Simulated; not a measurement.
# Atomic motion in the optical modes of SrCl₂

SrCl₂ in the cubic space group Fm3̄m, with a = 6.787 Å. The arrows show how the atoms move in two of the vibrations at the zone centre; half a period later all arrows turn round. Modes computed with LDA by linear response (a plane-wave cutoff of 762 eV and 6 × 6 × 6 k-points).

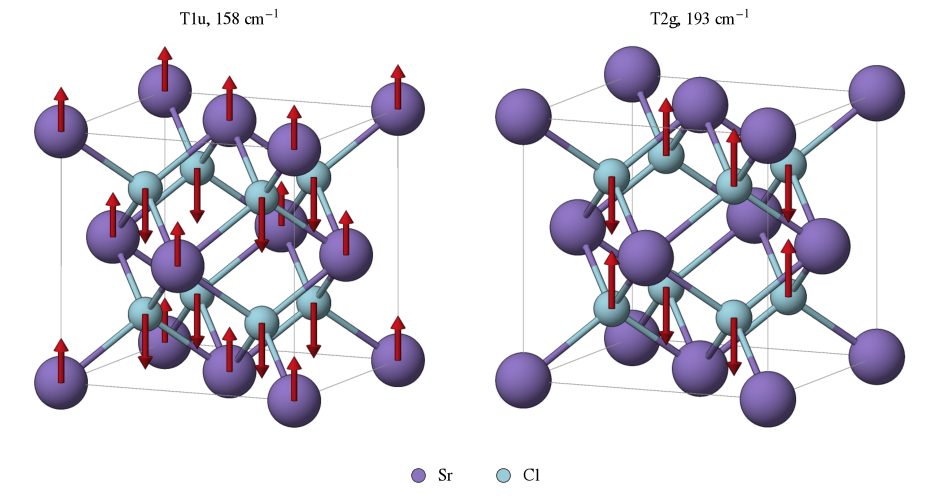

The T1u mode at 158 cm⁻¹ is threefold, so the motion can also point elsewhere; in it Cl has 55 % of the kinetic energy. It absorbs infrared light. The T2g mode at 193 cm⁻¹ is threefold, so the motion can also point elsewhere; in it the Sr atom stays at rest and the Cl atoms move. It is seen in Raman scattering. For polar vibrations these are the transverse frequencies; the longitudinal partner, which the crystal's own electric field lifts, lies higher.

Cost of the run (DFPT phonons and Raman tensors, LDA, SrCl2, 3 atoms, k-mesh 6×6×6, cutoff 761.9 eV): 69 s of wall time on 4 threads of Arm Neoverse V2, shared host.
